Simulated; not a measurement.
## Run report: C3H8SSi, molecular dynamics (part 1 of 2)

The run: molecular dynamics of C3H8SSi, SMILES CC[Si]SC. Method and program: RKS revPBE-d3bj/6-31G*.

The geometry comes from this level: PBE0-D4/def2-TZVP. Figures and captions count atoms from 1; the log counts them from 0 in places.

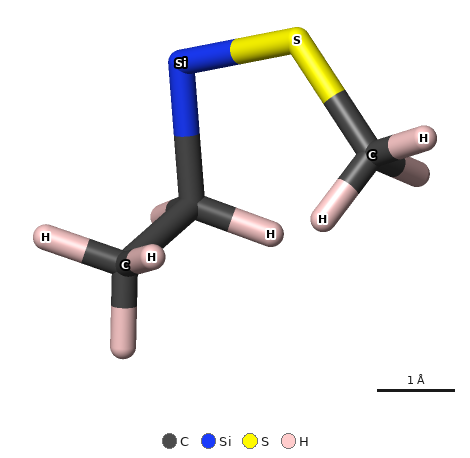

Figure 1. The starting structure (stick view, seen at a tilt).

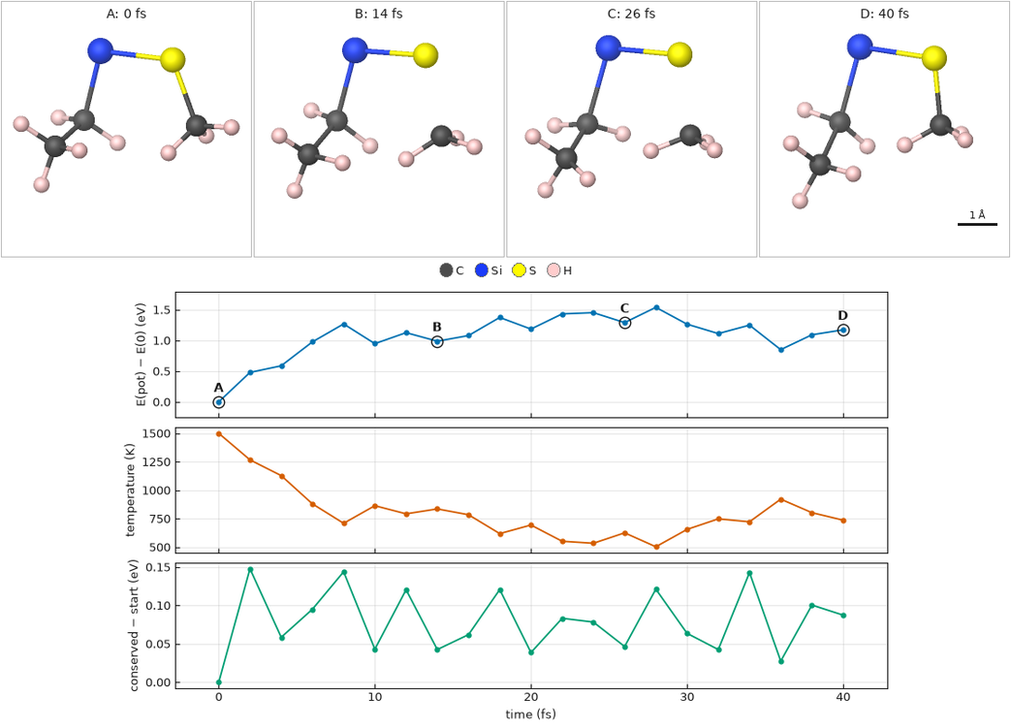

Figure 2. Frames of the molecular dynamics (ball-and-stick, seen at a tilt) above the curves, on which the letters mark them. The trajectory kept here has 21 frames over 40 fs. The temperature starts at 1500 K, ranges from 503 to 1500 K and averages 681 K over the second half. The potential energy ends 1.172 eV above its first value. The conserved quantity stays within 0.15 eV. After an unweighted best fit of the last frame on the first, the root-mean-square displacement is 0.42 Å, and H12 has moved furthest (0.70 Å).

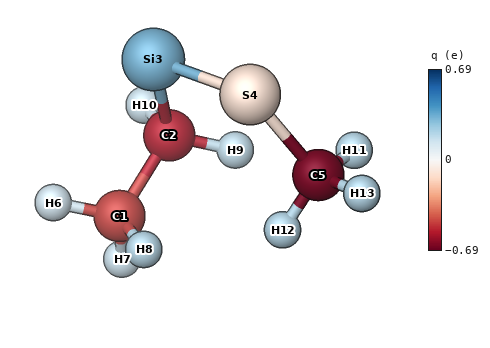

Figure 3. Mulliken charges, as the colour of each atom (ball-and-stick view, seen at a tilt; atoms are numbered from 1 in the order of the input). By element: C −0.65 to −0.47, Si +0.33, S −0.10 and H +0.14 to +0.20 e.

The input that produced these results follows, with the program's output.

The input:
```yaml
crystal:
  periodic: [false, false, false]
  atoms:
    - {symbol: C, position_ang: [-1.535185, 0.536908, -0.572418]}
    - {symbol: C, position_ang: [-0.787609, -0.801231, -0.612532]}
    - {symbol: Si, position_ang: [0.697178, -0.635325, -1.803453]}
    - {symbol: S, position_ang: [2.233261, 0.089548, -0.536215]}
    - {symbol: C, position_ang: [1.707754, 0.182021, 1.198693]}
    - {symbol: H, position_ang: [-1.827165, 0.866308, -1.574253]}
    - {symbol: H, position_ang: [-2.449232, 0.465260, 0.022684]}
    - {symbol: H, position_ang: [-0.921336, 1.332728, -0.142232]}
    - {symbol: H, position_ang: [-0.510042, -1.118711, 0.395799]}
    - {symbol: H, position_ang: [-1.449170, -1.572947, -1.020886]}
    - {symbol: H, position_ang: [1.539453, -0.815790, 1.601247]}
    - {symbol: H, position_ang: [0.804895, 0.780426, 1.305620]}
    - {symbol: H, position_ang: [2.517798, 0.656005, 1.752546]}
basis:
  gaussian: {orbitals: "6-31G*"}
hamiltonian: {xc: {name: revPBE}, dispersion: d3bj}
md: {timestep: 2 fs, n_steps: 20, ensemble: nve, temperature: 1500, initial_velocities: maxwell_boltzmann, seed: 547}
```

Run as:
```bash
dft run in.yaml --threads 4 --pin off --events-out ev --progress --plain --max-ram 10444MiB
```

Log:
```
Functional definition: revPBE
  name "revPBE"
  cite "Zhang & Yang, Phys. Rev. Lett. 80, 890 (1998) doi:10.1103/PhysRevLett.80.890"
  cite "Perdew, Burke & Ernzerhof, Phys. Rev. Lett. 77, 3865 (1996) doi:10.1103/PhysRevLett.77.3865"
  parameter kappa = 1.245
  parameter beta = 0.06672455060314922
  exchange = pbe_x(kappa = kappa, mu = beta*pi^2/3)
  correlation = pbe_c(beta = beta)
1269 factors; their error is unknown
mean field evaluation 1: about -21938.2529 eV, gradient 6.5e1 eV
mean field evaluation 2: about -21908.0749 eV, gradient 1.2e2 eV
mean field evaluation 4: about -21948.5137 eV, gradient 8.9e0 eV
mean field evaluation 8: about -21948.7586 eV, gradient 3.2e-1 eV
mean field evaluation 16: about -21948.6588 eV, gradient 5.8e-4 eV
mean field -21948.65880971 eV, -806.5983339217 hartree, gradient 1.3e-5 eV, S^2 0.000000; 0 other end points of the search recorded, 0 dependent functions left out
the calculation of the forces begins
reference -21948.65884587 eV, -806.5983352504 hartree; 28, 28 occupied and 71, 71 virtual orbitals, 1269 factors
md step     0: t =     0.00 fs  T =  1500.0 K  F+E_penalty+E_count = -21949.52193741 eV  E_kin = 2.132790 eV  conserved = -21947.38914743 eV  (30 SCF iters)
these checks for a lower state are left out or cut short: starts, cluster_reference, orbital_swaps, neighbouring_geometries, increment
1269 factors; their error is unknown
mean field -21948.17869386 eV, -806.5806899895 hartree, gradient 1.2e-5 eV, S^2 0.000000; 0 other end points of the search recorded, 0 dependent functions left out
[... from here on the field's lines of each further geometry are left out, up to the last ...]
md step     1: t =     2.00 fs  T =  1266.8 K  F+E_penalty+E_count = -21949.04255588 eV  E_kin = 1.801178 eV  conserved = -21947.24137758 eV  (30 SCF iters, 5 dispersion substeps)
md step     2: t =     4.00 fs  T =  1128.4 K  F+E_penalty+E_count = -21948.93511523 eV  E_kin = 1.604482 eV  conserved = -21947.33063293 eV  (31 SCF iters, 5 dispersion substeps)
md step     3: t =     6.00 fs  T =   880.1 K  F+E_penalty+E_count = -21948.54547974 eV  E_kin = 1.251360 eV  conserved = -21947.29411977 eV  (31 SCF iters, 5 dispersion substeps)
md step     4: t =     8.00 fs  T =   709.5 K  F+E_penalty+E_count = -21948.25409157 eV  E_kin = 1.008770 eV  conserved = -21947.24532201 eV  (31 SCF iters, 5 dispersion substeps)
md step     5: t =    10.00 fs  T =   863.8 K  F+E_penalty+E_count = -21948.57439289 eV  E_kin = 1.228272 eV  conserved = -21947.34612069 eV  (30 SCF iters, 5 dispersion substeps)
md step     6: t =    12.00 fs  T =   792.5 K  F+E_penalty+E_count = -21948.39555570 eV  E_kin = 1.126813 eV  conserved = -21947.26874264 eV  (30 SCF iters, 5 dispersion substeps)
md step     7: t =    14.00 fs  T =   835.4 K  F+E_penalty+E_count = -21948.53453635 eV  E_kin = 1.187893 eV  conserved = -21947.34664359 eV  (31 SCF iters, 5 dispersion substeps)
md step     8: t =    16.00 fs  T =   784.5 K  F+E_penalty+E_count = -21948.44266968 eV  E_kin = 1.115474 eV  conserved = -21947.32719614 eV  (31 SCF iters, 5 dispersion substeps)
md step     9: t =    18.00 fs  T =   619.0 K  F+E_penalty+E_count = -21948.14866175 eV  E_kin = 0.880148 eV  conserved = -21947.26851380 eV  (32 SCF iters, 5 dispersion substeps)
md step    10: t =    20.00 fs  T =   694.2 K  F+E_penalty+E_count = -21948.33764480 eV  E_kin = 0.987118 eV  conserved = -21947.35052642 eV  (31 SCF iters, 5 dispersion substeps)
md step    11: t =    22.00 fs  T =   551.5 K  F+E_penalty+E_count = -21948.09007924 eV  E_kin = 0.784161 eV  conserved = -21947.30591794 eV  (31 SCF iters, 5 dispersion substeps)
md step    12: t =    24.00 fs  T =   534.0 K  F+E_penalty+E_count = -21948.07005537 eV  E_kin = 0.759216 eV  conserved = -21947.31083965 eV  (32 SCF iters, 5 dispersion substeps)
md step    13: t =    26.00 fs  T =   625.7 K  F+E_penalty+E_count = -21948.23238631 eV  E_kin = 0.889718 eV  conserved = -21947.34266839 eV  (31 SCF iters, 5 dispersion substeps)
md step    14: t =    28.00 fs  T =   503.2 K  F+E_penalty+E_count = -21947.98344927 eV  E_kin = 0.715456 eV  conserved = -21947.26799348 eV  (32 SCF iters, 5 dispersion substeps)
md step    15: t =    30.00 fs  T =   655.8 K  F+E_penalty+E_count = -21948.25803164 eV  E_kin = 0.932506 eV  conserved = -21947.32552609 eV  (31 SCF iters, 5 dispersion substeps)
md step    16: t =    32.00 fs  T =   748.2 K  F+E_penalty+E_count = -21948.41053103 eV  E_kin = 1.063902 eV  conserved = -21947.34662950 eV  (30 SCF iters, 5 dispersion substeps)
md step    17: t =    34.00 fs  T =   722.6 K  F+E_penalty+E_count = -21948.27385600 eV  E_kin = 1.027449 eV  conserved = -21947.24640740 eV  (31 SCF iters, 5 dispersion substeps)
md step    18: t =    36.00 fs  T =   921.5 K  F+E_penalty+E_count = -21948.67190631 eV  E_kin = 1.310212 eV  conserved = -21947.36169409 eV  (31 SCF iters, 5 dispersion substeps)
md step    19: t =    38.00 fs  T =   802.6 K  F+E_penalty+E_count = -21948.42991459 eV  E_kin = 1.141204 eV  conserved = -21947.28871028 eV  (31 SCF iters, 5 dispersion substeps)
the calculation of the forces begins
reference -21947.48673025 eV, -806.5552607959 hartree; 28, 28 occupied and 71, 71 virtual orbitals, 1269 factors
1269 factors; their error is unknown
mean field evaluation 192: about -21947.5869 eV, gradient 1.2e-1 eV
mean field -21947.48669270 eV, -806.5552594160 hartree, gradient 3.1e-5 eV, S^2 0.000000; 1 other end points of the search recorded, 0 dependent functions left out
the calculation of the forces begins
reference -21947.48673025 eV, -806.5552607959 hartree; 28, 28 occupied and 71, 71 virtual orbitals, 1269 factors
md step    20: t =    40.00 fs  T =   736.8 K  F+E_penalty+E_count = -21948.34945174 eV  E_kin = 1.047646 eV  conserved = -21947.30180602 eV  (31 SCF iters, 5 dispersion substeps)
Total energy: -21948.34948929 eV, -806.5869666057 hartree
Atom 0 at    -1.648722     0.626498    -0.163533 Å, force    -0.797257     0.014821    -3.644752 eV/Å
Atom 1 at    -0.838288    -0.710857    -0.647575 Å, force    -1.454492     0.389286    -0.939374 eV/Å
Atom 2 at     0.801097    -0.787104    -1.872952 Å, force    -0.063298     0.759104     1.199313 eV/Å
Atom 3 at     2.362117     0.119725    -0.524162 Å, force     0.084421    -0.671746    -2.283845 eV/Å
Atom 4 at     1.423581     0.225572     0.944535 Å, force     0.534910     0.467251     1.790783 eV/Å
Atom 5 at    -1.736499     1.387700    -1.110494 Å, force    -0.141304    -1.607333     2.031371 eV/Å
Atom 6 at    -2.708482     0.419931     0.277008 Å, force     1.722150     0.182474    -0.678466 eV/Å
Atom 7 at    -0.999463     1.129092     0.514534 Å, force     0.048250     0.826559     1.071781 eV/Å
Atom 8 at    -0.779818    -1.253495     0.317452 Å, force     0.316789    -0.652097    -0.486567 eV/Å
Atom 9 at    -1.493367    -1.279299    -1.409703 Å, force     0.266552     0.398215     1.276948 eV/Å
Atom 10 at     1.503948    -0.687844     1.516521 Å, force    -0.235942    -0.761299     0.280016 eV/Å
Atom 11 at     0.410974     0.501755     0.771739 Å, force    -0.611295     0.036620     0.016548 eV/Å
Atom 12 at     1.857009     0.981185     1.590390 Å, force     0.330516     0.618145     0.366243 eV/Å
Dipole moment:    -0.362208     0.016300     0.383079 e Å
```

Trajectory as extended XYZ (Å, eV, eV/Å), 16 of the 21 frames kept, from step=0 to step=20:
```
13
Properties=species:S:1:pos:R:3:forces:R:3 step=0 time_fs=0.0 energy=-21949.52194 temperature=1500.0
C    -1.5352    0.5369   -0.5724   -0.0394   0.0905   0.0021
C    -0.7876   -0.8012   -0.6125    0.0149  -0.1245   0.0760
Si    0.6972   -0.6353   -1.8035    0.0222  -0.1648  -0.7162
S     2.2333    0.0895   -0.5362    0.5921   0.1506  -0.3406
C     1.7078    0.1820    1.1987   -0.0313   0.0445   0.2248
H    -1.8272    0.8663   -1.5743   -0.1055   0.1130  -0.3351
H    -2.4492    0.4653    0.0227   -0.3315  -0.0242   0.2188
H    -0.9213    1.3327   -0.1422    0.2013   0.2696   0.1503
H    -0.5100   -1.1187    0.3958    0.0498  -0.1103   0.3545
H    -1.4492   -1.5729   -1.0209   -0.2309  -0.2555  -0.1197
H     1.5395   -0.8158    1.6012   -0.0815  -0.3479   0.1757
H     0.8049    0.7804    1.3056   -0.3226   0.1975   0.0755
H     2.5178    0.6560    1.7525    0.2623   0.1612   0.2339
13
Properties=species:S:1:pos:R:3:forces:R:3 step=1 time_fs=2.0 energy=-21949.04256 temperature=1266.8
C    -1.5602    0.5403   -0.5461    3.7612   0.2160   2.4624
C    -0.7626   -0.7960   -0.6303   -0.7562   0.4545   1.9303
Si    0.7043   -0.6432   -1.7983    0.2808  -0.1311  -0.8839
S     2.2485    0.0878   -0.5588    0.2330   0.3118   0.6254
C     1.6576    0.1821    1.2179    1.2635   1.5821  -0.0556
H    -1.7813    0.9096   -1.4566   -1.0180   1.4020  -3.8044
H    -2.4366    0.5417    0.0262   -1.7161  -0.4868   1.2345
H    -0.8775    1.3556   -0.0767   -0.8347  -1.0356  -0.4915
H    -0.6331   -1.0868    0.4381    0.6146  -0.0627  -0.2753
H    -1.3749   -1.6000   -0.9981   -0.8472  -0.6034  -0.6827
H     1.5084   -0.8230    1.5552    0.0204  -0.8671   0.5690
H     0.7123    0.7425    1.3069    0.2005   0.0497  -0.0620
H     2.5022    0.7242    1.7883   -1.2017  -0.8295  -0.5664
13
Properties=species:S:1:pos:R:3:forces:R:3 step=3 time_fs=6.0 energy=-21948.54548 temperature=880.1
C    -1.5792    0.5541   -0.4790   -0.3275   1.8589  -2.4032
C    -0.7251   -0.7835   -0.6440   -3.4737  -0.8107   2.6778
Si    0.7199   -0.6593   -1.7918    0.5502  -0.0686  -1.1967
S     2.2795    0.0855   -0.6009   -0.2509   0.5332   1.8228
C     1.5689    0.1950    1.2549    0.0312  -1.1813  -1.3878
H    -1.7795    1.1022   -1.5279    0.0627  -1.1765   1.8230
H    -2.5545    0.6293    0.1363    1.1949  -0.9041  -0.8654
H    -0.8898    1.2802   -0.0023   -0.1190  -0.0641   0.0939
H    -0.7895   -1.0312    0.4676    1.3997  -0.2904  -0.7405
H    -1.3081   -1.6907   -1.0247   -0.0117   1.1107  -0.1801
H     1.4575   -0.8980    1.5219    0.3487   1.0895   0.2227
H     0.5665    0.6679    1.2988    0.5380   0.0381  -0.2017
H     2.3308    0.7594    1.7961    0.0574  -0.1349   0.3353
13
Properties=species:S:1:pos:R:3:forces:R:3 step=4 time_fs=8.0 energy=-21948.25409 temperature=709.5
C    -1.5864    0.5697   -0.4539   -1.6670   0.4390  -3.4037
C    -0.7213   -0.7802   -0.6376   -3.4756  -0.4776   1.4050
Si    0.7289   -0.6675   -1.7909    0.4256  -0.0487  -1.1476
S     2.2947    0.0853   -0.6190   -0.4080   0.5780   2.1755
C     1.5263    0.1988    1.2682   -0.6099  -2.3654  -2.6318
H    -1.7821    1.1529   -1.5013    0.1182  -1.3520   2.0227
H    -2.5735    0.6245    0.1623    1.3614  -0.8738  -1.0173
H    -0.9184    1.2192    0.0290    1.1526   1.3617   1.0291
H    -0.7928   -1.0162    0.4371    1.3718  -0.6157   0.2326
H    -1.2836   -1.6888   -1.0547   -0.0813   1.1814  -0.0145
H     1.4502   -0.8907    1.5214    0.2668   0.8444   0.2465
H     0.5263    0.6308    1.2841   -0.0117   0.2963  -0.2423
H     2.2232    0.7529    1.8026    1.5569   1.0325   1.3458
```

Time and hardware: the run behind this (13 atoms in its input) needed 23 s on 4 threads of Arm Neoverse V2. The host was shared with other jobs. The program was a development build.
